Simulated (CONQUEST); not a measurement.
System: P, space group Cmce (No. 64).

Starting cell:
```yaml
crystal:
  lattice:
    - [3.29549, 0.00000, 0.00000]
    - [0.00000, 4.54364, 0.00000]
    - [0.00000, 0.00000, 10.93008]
  atoms:
    - { symbol: P, position: [0.00000, 0.58882, 0.90414] }
    - { symbol: P, position: [0.50000, 0.58882, 0.40414] }
    - { symbol: P, position: [0.00000, 0.41118, 0.09586] }
    - { symbol: P, position: [0.50000, 0.41118, 0.59586] }
    - { symbol: P, position: [0.00000, 0.08882, 0.59586] }
    - { symbol: P, position: [0.50000, 0.08882, 0.09586] }
    - { symbol: P, position: [0.00000, 0.91118, 0.40414] }
    - { symbol: P, position: [0.50000, 0.91118, 0.90414] }
```

Computed with CONQUEST 1.3: DFT in numerical atomic orbitals with pseudopotentials, no spin polarisation; energies at scaled volumes of the given cell, shape and fractions fixed, counted from the fit's minimum, third-order Birch-Murnaghan fit. Level: PBEsol.

k mesh 8×6×3; occupations Fermi–Dirac; smearing width 0.05 eV; potentials PseudoDojo NC PBEsol; program settings basis DZP, grid points 32,48,108.

What does the calculation give for the energy and pressure against volume? The volume takes the values 19.23, 19.64, 20.05, 20.46, 20.87, 21.28, 21.69 Å³/atom.

A third-order Birch–Murnaghan fit gives V0 = 20.69 Å³/atom, B0 = 74.9 GPa and B′ = 3.7. The energy is 27.11 meV/atom at volume 19.23 Å³/atom and 10.33 meV/atom at 21.69 Å³/atom; the lowest computed point is at volume 20.87 Å³/atom (0.32 meV/atom). The pressure falls from 6.35 GPa at volume 19.23 Å³/atom to −3.15 GPa at 21.69 Å³/atom, and changes sign near 20.70 Å³/atom.

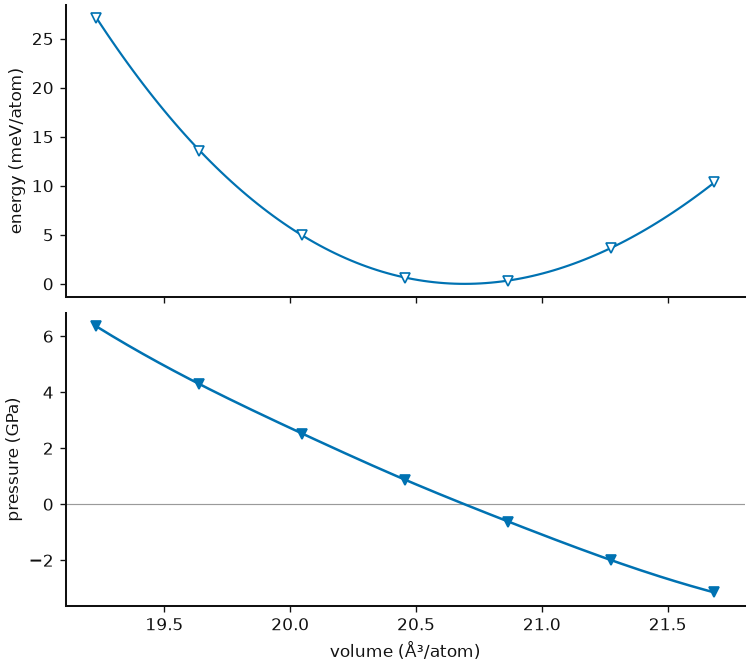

Limits of the calculation: shape and atomic fractions are frozen while scaling, which makes layered, chain and framework solids too stiff.

The PBEsol equation of state behind this took 12 min on one thread of AMD EPYC 7R43 (Zen 3). The host was shared with other jobs, which can slow a run.
